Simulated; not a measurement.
# GeHO (doublet): the correlation ladder at distance Ge1–O2 = 2.222 Å, cc-pVDZ

How much of the correlation energy of GeHO (doublet) does each wave-function method recover here?

Program: an electronic-structure code, Gaussian basis. Level of theory: cc-pVDZ, core rule «outside noble gas», up to 15 orbitals frozen. These are calculated values, not measurements.

The runs, in order: UHF; CCSD(T) on ROHF; CCSD(T) on UHF; BCCD(T) on ROHF; CISD; CCSDT(Q) on ROHF; CCSDT(Q) on UHF; CASSCF and MRCISD+Q, 3 electrons in 3 orbitals; CASSCF and NEVPT2, 3 electrons in 3 orbitals; CASSCF and MRCISD+Q, 11 electrons in 9 orbitals; CASSCF and MRCISD+Q(relaxed), 11 electrons in 9 orbitals; CASSCF and NEVPT2, 11 electrons in 9 orbitals.

36 further runs of the same task are left out: 13 for a known fault of the program, 19 that didn't finish, 4 set aside as unsound or not needed.

## 1. The system

The geometry derives from a PBE0/def2-TZVP stationary point (not a proven minimum). One bond is set to the value named and the two fragments are kept rigid. No spin-orbit coupling is included. The filled d shell of Ge may be among the frozen orbitals whatever the setting's name suggests; the logs give the count.

3 atoms, charge 0, spin multiplicity 2.

Atoms are counted from 1 here; the program's logs count them from 0.

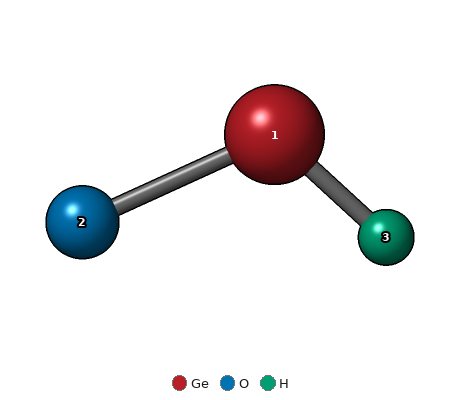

The structure; germanium red, oxygen blue, hydrogen teal; atoms are numbered from 1 in the order of the file.

Geometry (Å):

```xyz
3
charge 0, multiplicity 2
Ge    0.0000   -0.0490    0.3868
O     0.0000    0.1364   -1.8274
H     0.0000    1.3672    1.1289
```

In the tables R marks a restricted open-shell determinant and U an unrestricted one; 'pair' is the active space of 3 electrons in 3 orbitals; 'valence' is the active space of 11 electrons in 9 orbitals; energies count from the table's Hartree-Fock row.

## 2. UHF

Contents of in.yaml:

```yaml
crystal:
  periodic: [false, false, false]
  atoms:
    - {symbol: Ge, position_ang: [0.000000, -0.049013, 0.386835]}
    - {symbol: O, position_ang: [0.000000, 0.136394, -1.827416]}
    - {symbol: H, position_ang: [0.000000, 1.367217, 1.128920]}
basis:
  gaussian: {orbitals: cc-pVDZ}
magnetization: {spin_polarized: true, initial_magnetization: 1}
hamiltonian: {xc: hf}
output: {orbitals: {seedname: orbitals}}
```

Run with:

```sh
> dft run in.yaml --threads 1 --pin off --events-out ev --progress --plain --max-ram 2393MiB
```

Standard output, shortened:

```text
Functional definition: HF
  name "HF"
  cite "Fock, Z. Phys. 61, 126 (1930) doi:10.1007/BF01340294"
  parent pbe
[...]
501 factors; integrals over basis functions are off by at most 1.1e-3 eV
[...]
mean field -58522.87871903 eV, -2150.6761246925 hartree, gradient 9.8e-6 eV, S^2 1.086695; 11 other end points of the search recorded, 0 dependent functions left out
reference -58522.87871903 eV, -2150.6761246925 hartree; 21, 20 occupied and 25, 26 virtual orbitals, 501 factors
Total energy: -58522.87871903 eV, -2150.6761246925 hartree
```

Run time: 5.5 s. Hardware: 1 thread of Arm Neoverse V2, shared host.

From the report: ⟨S²⟩ of the determinant 1.087 (pure doublet: 0.75).

## 3. CCSD(T) on ROHF

Edit in.yaml of step 2 so:

```diff
@@ -8,4 +8,3 @@
   gaussian: {orbitals: cc-pVDZ}
-magnetization: {spin_polarized: true, initial_magnetization: 1}
-hamiltonian: {xc: hf}
-output: {orbitals: {seedname: orbitals}}
+magnetization: {spin_polarized: false, initial_magnetization: 1}
+correlation: {method: ccsd_t, electrons: outside_noble_gas}
```

Same command.

Standard output, shortened:

```text
Functional definition: HF
  name "HF"
  cite "Fock, Z. Phys. 61, 126 (1930) doi:10.1007/BF01340294"
  parent pbe
[...]
501 factors; integrals over basis functions are off by at most 1.1e-3 eV
[...]
mean field -58522.66774371 eV, -2150.6683714924 hartree, gradient 2.6e-6 eV, S^2 0.750000; 14 other end points of the search recorded, 0 dependent functions left out
[...]
determinant -58522.66774371 eV, -2150.6683714924 hartree, with singles and doubles -58529.77815406 eV, -2150.9296742531 hartree
determinant -58522.42484605 eV, -2150.6594451681 hartree, with singles and doubles -58529.40337900 eV, -2150.9159015236 hartree
determinant -58521.19155302 eV, -2150.6141224852 hartree, with singles and doubles -58528.40664200 eV, -2150.8792721147 hartree
determinant -58519.26375943 eV, -2150.5432773773 hartree, with singles and doubles -58527.12213709 eV, -2150.8320674299 hartree
determinant -58522.66774371 eV, -2150.6683714924 hartree, with singles and doubles -58529.80054796 eV, -2150.9304972138 hartree
determinant -58522.42484605 eV, -2150.6594451681 hartree, with singles and doubles -58529.40778738 eV, -2150.9160635286 hartree
[...]
15 core orbitals not correlated: weight in the atoms' cores, before any rotation towards them, 0.999 or more for the frozen orbitals, at most 0.000 for the correlated occupied ones
reference -58522.66774371 eV, -2150.6683714924 hartree; 6, 5 occupied and 25, 26 virtual orbitals, 501 factors
second order -6.15433785 eV of doubles, -0.07512746 eV of singles
cycle   1  -7.13280197 eV  change    2.3e-6 eV  update   4.4e-6
perturbative correction -0.26107187 eV, -0.0095942141 hartree
Total energy: -58530.06161755 eV, -2150.9400913443 hartree
```

It took 12 s on 1 thread of Arm Neoverse V2, shared host.

From the report: correlation -7.3939 eV; T1 0.049; largest double amplitude 0.07.

## 4. CCSD(T) on UHF

Edit in.yaml of step 3 so:

```diff
@@ -8,3 +8,3 @@
   gaussian: {orbitals: cc-pVDZ}
-magnetization: {spin_polarized: false, initial_magnetization: 1}
+magnetization: {spin_polarized: true, initial_magnetization: 1}
 correlation: {method: ccsd_t, electrons: outside_noble_gas}
```

Launched as before.

Standard output, shortened:

```text
Functional definition: HF
  name "HF"
  cite "Fock, Z. Phys. 61, 126 (1930) doi:10.1007/BF01340294"
  parent pbe
[...]
501 factors; integrals over basis functions are off by at most 1.1e-3 eV
[...]
mean field -58522.87871903 eV, -2150.6761246925 hartree, gradient 2.7e-6 eV, S^2 1.086688; 32 other end points of the search recorded, 0 dependent functions left out
determinant -58522.87871903 eV, -2150.6761246925 hartree, with singles and doubles -58529.75182416 eV, -2150.9287066473 hartree
determinant -58522.66749017 eV, -2150.6683621748 hartree, with singles and doubles -58529.34920032 eV, -2150.9139104940 hartree
determinant -58522.62982103 eV, -2150.6669778598 hartree, with singles and doubles -58529.39985070 eV, -2150.9157718611 hartree
determinant -58522.41328352 eV, -2150.6590202528 hartree, with singles and doubles -58529.24891261 eV, -2150.9102249888 hartree
[...]
determinant -58522.34984916 eV, -2150.6566890830 hartree, with singles and doubles -58529.71075664 eV, -2150.9271974436 hartree
determinant -58522.86601045 eV, -2150.6756576605 hartree, with singles and doubles -58529.77954255 eV, -2150.9297252792 hartree
determinant -58522.86601045 eV, -2150.6756576605 hartree, with singles and doubles -58529.80537231 eV, -2150.9306745055 hartree
15 core orbitals not correlated: weight in the atoms' cores, before any rotation towards them, 0.999 or more for the frozen orbitals, at most 0.001 for the correlated occupied ones
reference -58522.86601045 eV, -2150.6756576605 hartree; 6, 5 occupied and 25, 26 virtual orbitals, 501 factors
second order -5.85679310 eV of doubles, -0.00000000 eV of singles
cycle   1  -6.93936062 eV  change    1.2e-6 eV  update   3.9e-6
cycle   2  -6.93935696 eV  change    3.7e-6 eV  update   3.0e-6
perturbative correction -0.23768181 eV, -0.0087346454 hartree
Total energy: -58530.04304922 eV, -2150.9394089707 hartree
```

It took 29 s on 1 thread of Arm Neoverse V2, shared host.

From the report: ⟨S²⟩ of the determinant 0.940 (pure doublet: 0.75); correlation -7.1770 eV; T1 0.058; largest double amplitude 0.08.

## 5. BCCD(T) on ROHF

Edit in.yaml of step 4 so:

```diff
@@ -8,3 +8,3 @@
   gaussian: {orbitals: cc-pVDZ}
-magnetization: {spin_polarized: true, initial_magnetization: 1}
-correlation: {method: ccsd_t, electrons: outside_noble_gas}
+magnetization: {spin_polarized: false, initial_magnetization: 1}
+correlation: {method: bccd_t, electrons: outside_noble_gas}
```

The command is unchanged.

Standard output, shortened:

```text
Functional definition: HF
  name "HF"
  cite "Fock, Z. Phys. 61, 126 (1930) doi:10.1007/BF01340294"
  parent pbe
[...]
501 factors; integrals over basis functions are off by at most 1.1e-3 eV
[...]
mean field -58522.66774371 eV, -2150.6683714924 hartree, gradient 2.6e-6 eV, S^2 0.750000; 14 other end points of the search recorded, 0 dependent functions left out
[...]
determinant -58522.66774371 eV, -2150.6683714924 hartree, with singles and doubles -58529.77815406 eV, -2150.9296742531 hartree
determinant -58522.42484605 eV, -2150.6594451681 hartree, with singles and doubles -58529.40337900 eV, -2150.9159015236 hartree
determinant -58521.19155302 eV, -2150.6141224852 hartree, with singles and doubles -58528.40664200 eV, -2150.8792721147 hartree
determinant -58519.26375943 eV, -2150.5432773773 hartree, with singles and doubles -58527.12213709 eV, -2150.8320674299 hartree
determinant -58522.66774371 eV, -2150.6683714924 hartree, with singles and doubles -58529.80054796 eV, -2150.9304972138 hartree
determinant -58522.42484605 eV, -2150.6594451681 hartree, with singles and doubles -58529.40778738 eV, -2150.9160635286 hartree
[...]
15 core orbitals not correlated: weight in the atoms' cores, before any rotation towards them, 0.999 or more for the frozen orbitals, at most 0.000 for the correlated occupied ones
reference -58522.66774371 eV, -2150.6683714924 hartree; 6, 5 occupied and 25, 26 virtual orbitals, 501 factors
second order -6.15433785 eV of doubles, -0.07512746 eV of singles
cycle   1  -7.03258204 eV  change    1.0e-1 eV  update   3.5e-2
[...]
cycle  18  -7.05953085 eV  change    1.2e-6 eV  update   1.1e-5
perturbative correction -0.32764216 eV, -0.0120406273 hartree
Total energy: -58530.05491672 eV, -2150.9398450934 hartree
```

Run time: 12 s. Hardware: 1 thread of Arm Neoverse V2, shared host.

From the report: correlation -7.3872 eV; largest double amplitude 0.07.

## 6. CISD

Edit in.yaml of step 5 so:

```diff
@@ -9,2 +9,2 @@
 magnetization: {spin_polarized: false, initial_magnetization: 1}
-correlation: {method: bccd_t, electrons: outside_noble_gas}
+correlation: {active_space: {ras: {orbitals: [5, 1, 25], electrons: 11, max_holes: 2, max_particles: 2}, fixed_orbitals: true}}
```

Launched as before.

Standard output, shortened:

```text
Functional definition: HF
  name "HF"
  cite "Fock, Z. Phys. 61, 126 (1930) doi:10.1007/BF01340294"
  parent pbe
[...]
501 factors; integrals over basis functions are off by at most 1.1e-3 eV
[...]
mean field -58522.66774371 eV, -2150.6683714924 hartree, gradient 2.6e-6 eV, S^2 0.750000; 13 other end points of the search recorded, 0 dependent functions left out
reference -58522.66774371 eV, -2150.6683714924 hartree; 21, 20 occupied and 25, 26 virtual orbitals, 501 factors
state -58529.20054317 eV, -2150.9084474445 hartree
Total energy: -58529.20054317 eV, -2150.9084474445 hartree
```

It took 3.6 s on 1 thread of Arm Neoverse V2, shared host.

From the report: 21,528 determinants.

## 7. CCSDT(Q) on ROHF

Edit in.yaml of step 6 so:

```diff
@@ -9,2 +9,2 @@
 magnetization: {spin_polarized: false, initial_magnetization: 1}
-correlation: {active_space: {ras: {orbitals: [5, 1, 25], electrons: 11, max_holes: 2, max_particles: 2}, fixed_orbitals: true}}
+correlation: {method: ccsdt_q, electrons: outside_noble_gas}
```

The command is unchanged.

Standard output, shortened:

```text
Functional definition: HF
  name "HF"
  cite "Fock, Z. Phys. 61, 126 (1930) doi:10.1007/BF01340294"
  parent pbe
[...]
849 factors; integrals over basis functions are off by at most 1.1e-7 eV
[...]
mean field -58522.66786292 eV, -2150.6683758731 hartree, gradient 2.4e-6 eV, S^2 0.750000; 14 other end points of the search recorded, 0 dependent functions left out
[...]
determinant -58522.66786292 eV, -2150.6683758731 hartree, with singles and doubles -58529.77828281 eV, -2150.9296789846 hartree
determinant -58522.42496161 eV, -2150.6594494148 hartree, with singles and doubles -58529.40350512 eV, -2150.9159061586 hartree
determinant -58521.19167842 eV, -2150.6141270935 hartree, with singles and doubles -58528.40677453 eV, -2150.8792769850 hartree
determinant -58519.26388307 eV, -2150.5432819213 hartree, with singles and doubles -58527.12227065 eV, -2150.8320723381 hartree
determinant -58522.66786292 eV, -2150.6683758731 hartree, with singles and doubles -58529.80067730 eV, -2150.9305019671 hartree
determinant -58522.42496161 eV, -2150.6594494148 hartree, with singles and doubles -58529.40791384 eV, -2150.9160681759 hartree
15 core orbitals not correlated: weight in the atoms' cores, before any rotation towards them, 0.999 or more for the frozen orbitals, at most 0.000 for the correlated occupied ones
reference -58522.66786292 eV, -2150.6683758731 hartree; 6, 5 occupied and 25, 26 virtual orbitals, 849 factors
second order -6.15436755 eV of doubles, -0.07512707 eV of singles
cycle   1  -6.63910533 eV  change   -4.1e-1 eV  update   1.3e-1
[...]
cycle  41  -7.46851730 eV  change    3.0e-7 eV  update   5.4e-7
perturbative correction -0.04257425 eV, -0.0015645748 hartree
Total energy: -58530.17895446 eV, -2150.9444033963 hartree
```

Run time: 31 s. Hardware: 1 thread of Arm Neoverse V2, shared host; peak memory 0.33 GiB.

From the report: correlation -7.5111 eV; T1 0.063; largest double amplitude 0.08.

## 8. CCSDT(Q) on UHF

Edit in.yaml of step 7 so:

```diff
@@ -8,3 +8,3 @@
   gaussian: {orbitals: cc-pVDZ}
-magnetization: {spin_polarized: false, initial_magnetization: 1}
+magnetization: {spin_polarized: true, initial_magnetization: 1}
 correlation: {method: ccsdt_q, electrons: outside_noble_gas}
```

The command is unchanged.

Standard output, shortened:

```text
Functional definition: HF
  name "HF"
  cite "Fock, Z. Phys. 61, 126 (1930) doi:10.1007/BF01340294"
  parent pbe
[...]
849 factors; integrals over basis functions are off by at most 1.1e-7 eV
[...]
mean field -58522.87883717 eV, -2150.6761290339 hartree, gradient 4.2e-6 eV, S^2 1.086691; 32 other end points of the search recorded, 0 dependent functions left out
determinant -58522.87883717 eV, -2150.6761290339 hartree, with singles and doubles -58529.75195203 eV, -2150.9287113463 hartree
determinant -58522.66760501 eV, -2150.6683663953 hartree, with singles and doubles -58529.34932416 eV, -2150.9139150450 hartree
determinant -58522.62993443 eV, -2150.6669820270 hartree, with singles and doubles -58529.39997607 eV, -2150.9157764682 hartree
determinant -58522.41339815 eV, -2150.6590244656 hartree, with singles and doubles -58529.24904437 eV, -2150.9102298307 hartree
[...]
determinant -58522.34996765 eV, -2150.6566934375 hartree, with singles and doubles -58529.71088273 eV, -2150.9272020774 hartree
determinant -58522.86612778 eV, -2150.6756619727 hartree, with singles and doubles -58529.77967097 eV, -2150.9297299987 hartree
determinant -58522.86612778 eV, -2150.6756619727 hartree, with singles and doubles -58529.80550139 eV, -2150.9306792491 hartree
15 core orbitals not correlated: weight in the atoms' cores, before any rotation towards them, 0.999 or more for the frozen orbitals, at most 0.001 for the correlated occupied ones
reference -58522.86612778 eV, -2150.6756619727 hartree; 6, 5 occupied and 25, 26 virtual orbitals, 849 factors
second order -5.85682113 eV of doubles, -0.00000000 eV of singles
cycle   1  -6.36979048 eV  change   -5.1e-1 eV  update   1.2e-1
[...]
cycle  42  -7.27133529 eV  change    3.7e-7 eV  update   2.3e-7
perturbative correction -0.06187010 eV, -0.0022736843 hartree
Total energy: -58530.19933318 eV, -2150.9451523002 hartree
```

Run time: 53 s. Hardware: 1 thread of Arm Neoverse V2, shared host; peak memory 0.26 GiB.

From the report: ⟨S²⟩ of the determinant 0.940 (pure doublet: 0.75); correlation -7.3332 eV; T1 0.073; largest double amplitude 0.10.

## 9. CASSCF and MRCISD+Q, 3 electrons in 3 orbitals

Edit in.yaml of step 8 so:

```diff
@@ -8,3 +8,3 @@
   gaussian: {orbitals: cc-pVDZ}
-magnetization: {spin_polarized: true, initial_magnetization: 1}
-correlation: {method: ccsdt_q, electrons: outside_noble_gas}
+magnetization: {spin_polarized: false, initial_magnetization: 1}
+correlation: {method: fic_mrcisd_q, electrons: outside_noble_gas, active_space: {window: {electrons: 3, orbitals: 3}}}
```

The command is unchanged.

Standard output, shortened:

```text
Functional definition: HF
  name "HF"
  cite "Fock, Z. Phys. 61, 126 (1930) doi:10.1007/BF01340294"
  parent pbe
[...]
501 factors; integrals over basis functions are off by at most 1.1e-3 eV
[...]
mean field -58522.66774371 eV, -2150.6683714924 hartree, gradient 2.6e-6 eV, S^2 0.750000; 13 other end points of the search recorded, 0 dependent functions left out
reference -58522.66774371 eV, -2150.6683714924 hartree; 21, 20 occupied and 25, 26 virtual orbitals, 501 factors
state -58523.53732886 eV, -2150.7003281571 hartree
contracted CI cycle   1: correlation 0.00000000 eV, 0.0000000000 hartree, residual 2.35e1 eV
contracted CI cycle   2: correlation -5.55958434 eV, -0.2043109559 hartree, residual 3.95e0 eV
contracted CI cycle   3: correlation -5.80295424 eV, -0.2132546348 hartree, residual 1.37e0 eV
[...]
contracted CI cycle   5: correlation -6.14475183 eV, -0.2258154646 hartree, residual 2.94e-1 eV
contracted CI cycle   6: correlation -6.14663680 eV, -0.2258847361 hartree, residual 1.38e-1 eV
contracted CI cycle   7: correlation -6.14716388 eV, -0.2259041059 hartree, residual 7.20e-2 eV
contracted CI cycle   8: correlation -6.14727815 eV, -0.2259083051 hartree, residual 2.99e-2 eV
contracted CI cycle   9: correlation -6.14729636 eV, -0.2259089745 hartree, residual 1.26e-2 eV
contracted CI cycle  10: correlation -6.14729975 eV, -0.2259090991 hartree, residual 5.12e-3 eV
contracted CI cycle  11: correlation -6.14730034 eV, -0.2259091209 hartree, residual 2.46e-3 eV
contracted CI cycle  12: correlation -6.14730047 eV, -0.2259091255 hartree, residual 1.10e-3 eV
state -58523.14039885 eV, -2150.6857412485 hartree; corrected -58529.93266527 eV, -2150.9353524353 hartree
state -58523.53732886 eV, -2150.7003281571 hartree; corrected -58529.99822595 eV, -2150.9377617459 hartree
Total energy: -58529.99822595 eV, -2150.9377617459 hartree
```

It took 6 s on 1 thread of Arm Neoverse V2, shared host.

From the report: 9 determinants; active occupations 1.92, 1.00, 0.08.

## 10. CASSCF and NEVPT2, 3 electrons in 3 orbitals

Edit in.yaml of step 9 so:

```diff
@@ -9,2 +9,2 @@
 magnetization: {spin_polarized: false, initial_magnetization: 1}
-correlation: {method: fic_mrcisd_q, electrons: outside_noble_gas, active_space: {window: {electrons: 3, orbitals: 3}}}
+correlation: {method: sc_nevpt2, electrons: outside_noble_gas, active_space: {window: {electrons: 3, orbitals: 3}}}
```

Same command.

Standard output, shortened:

```text
Functional definition: HF
  name "HF"
  cite "Fock, Z. Phys. 61, 126 (1930) doi:10.1007/BF01340294"
  parent pbe
[...]
501 factors; integrals over basis functions are off by at most 1.1e-3 eV
[...]
mean field -58522.66774371 eV, -2150.6683714924 hartree, gradient 2.6e-6 eV, S^2 0.750000; 13 other end points of the search recorded, 0 dependent functions left out
reference -58522.66774371 eV, -2150.6683714924 hartree; 21, 20 occupied and 25, 26 virtual orbitals, 501 factors
state -58523.53732886 eV, -2150.7003281571 hartree
state -58523.53732886 eV, -2150.7003281571 hartree; corrected -58528.95994075 eV, -2150.8996054685 hartree
state -58523.14039885 eV, -2150.6857412485 hartree
state -58523.14039885 eV, -2150.6857412485 hartree; corrected -58528.88655168 eV, -2150.8969084702 hartree
state -58523.53732886 eV, -2150.7003281571 hartree; corrected -58528.95994075 eV, -2150.8996054685 hartree
Total energy: -58528.95994075 eV, -2150.8996054685 hartree
```

It took 5.5 s on 1 thread of Arm Neoverse V2, shared host.

From the report: 9 determinants; active occupations 1.92, 1.00, 0.08.

## 11. CASSCF and MRCISD+Q, 11 electrons in 9 orbitals

Edit in.yaml of step 10 so:

```diff
@@ -9,2 +9,2 @@
 magnetization: {spin_polarized: false, initial_magnetization: 1}
-correlation: {method: sc_nevpt2, electrons: outside_noble_gas, active_space: {window: {electrons: 3, orbitals: 3}}}
+correlation: {method: fic_mrcisd_q, electrons: outside_noble_gas, active_space: {window: {electrons: 11, orbitals: 9}, shells: [{species: Ge, l: s, shell: 4}, {species: Ge, l: p, shell: 4}, {species: H, l: s, shell: 1}, {species: O, l: s, shell: 2}, {species: O, l: p, shell: 2}]}}
```

Launched as before.

Standard output, shortened:

```text
Functional definition: HF
  name "HF"
  cite "Fock, Z. Phys. 61, 126 (1930) doi:10.1007/BF01340294"
  parent pbe
[...]
849 factors; integrals over basis functions are off by at most 1.1e-7 eV
[...]
mean field -58522.66786292 eV, -2150.6683758731 hartree, gradient 2.4e-6 eV, S^2 0.750000; 13 other end points of the search recorded, 0 dependent functions left out
reference -58522.66786292 eV, -2150.6683758731 hartree; 21, 20 occupied and 25, 26 virtual orbitals, 849 factors
state -58525.05325218 eV, -2150.7560373118 hartree
contracted CI cycle   1: correlation 0.00000000 eV, 0.0000000000 hartree, residual 2.17e1 eV
contracted CI cycle   2: correlation -4.45074844 eV, -0.1635619883 hartree, residual 4.14e0 eV
contracted CI cycle   3: correlation -4.66210233 eV, -0.1713291007 hartree, residual 1.11e0 eV
contracted CI cycle   4: correlation -4.67916382 eV, -0.1719560988 hartree, residual 3.79e-1 eV
contracted CI cycle   5: correlation -4.68107682 eV, -0.1720264003 hartree, residual 1.14e-1 eV
contracted CI cycle   6: correlation -4.68127296 eV, -0.1720336082 hartree, residual 4.03e-2 eV
contracted CI cycle   7: correlation -4.68129462 eV, -0.1720344043 hartree, residual 1.33e-2 eV
contracted CI cycle   8: correlation -4.68129696 eV, -0.1720344901 hartree, residual 4.47e-3 eV
contracted CI cycle   9: correlation -4.68129721 eV, -0.1720344995 hartree, residual 1.45e-3 eV
state -58525.05325218 eV, -2150.7560373118 hartree; corrected -58530.04404022 eV, -2150.9394453893 hartree
Total energy: -58530.04404022 eV, -2150.9394453893 hartree
Checks for a lower state left out: starts, orbital_swaps
```

Run time: 8.5 s. Hardware: 1 thread of Arm Neoverse V2, shared host; peak memory 0.34 GiB.

From the report: 5,292 determinants; active occupations 2.00, 1.99, 1.97, 1.96, 1.93, 1.00, 0.07, 0.04, 0.03.

(Part 1 of 2 ends here.)
